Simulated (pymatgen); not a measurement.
# The Debye–Waller factor in a powder pattern: PbO₂

PbO₂ in the orthorhombic space group Pnma; a = 8.285 Å, b = 3.550 Å and c = 5.745 Å (computed by DFT). The lines were computed for X-rays of 0.7293 Å by kinematic theory, once with the atoms at rest and then with B factors that average 1.40 Å², 2.79 Å² and 5.58 Å². Each pattern is scaled to its strongest line; the right panel compares each line with its height for atoms at rest, relative to the line at the lowest angle.

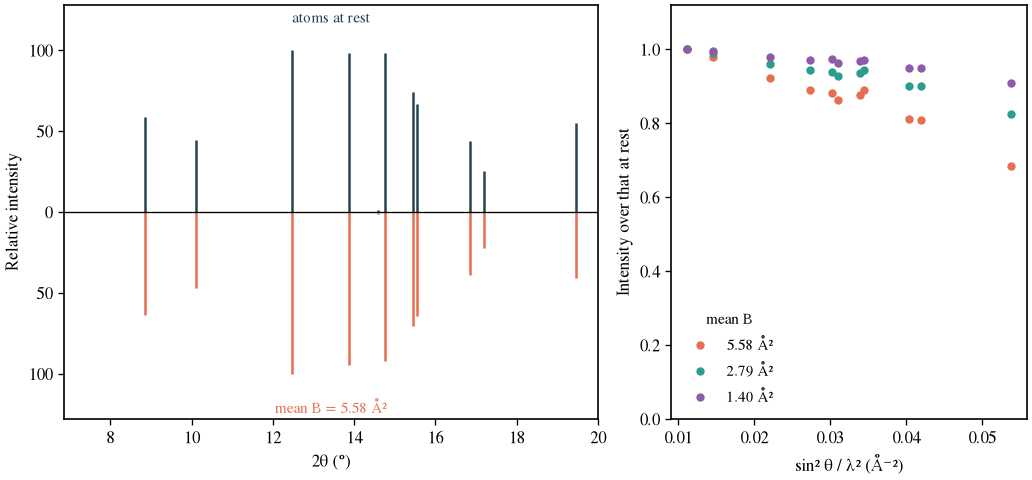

Thermal motion leaves every line where it is and weakens it by exp(−2B sin² θ/λ²), the more the higher the angle. (112) at 19.47°, the line at the highest angle that all runs share, keeps 68 % of its intensity when B averages 5.58 Å², measured against (101) at 8.86°. The formula with that mean B gives 62 %. The difference comes from the atoms' unlike B factors, which weigh differently in each line. The structure is taken as given: this run doesn't tell whether it is the form that the compound takes at room conditions.

Measured cost of the runs behind these results (pymatgen, X-ray powder pattern, PbO2): 4 runs, 1.7 to 1.8 s each, on 1 thread of Arm Neoverse V1, shared host.
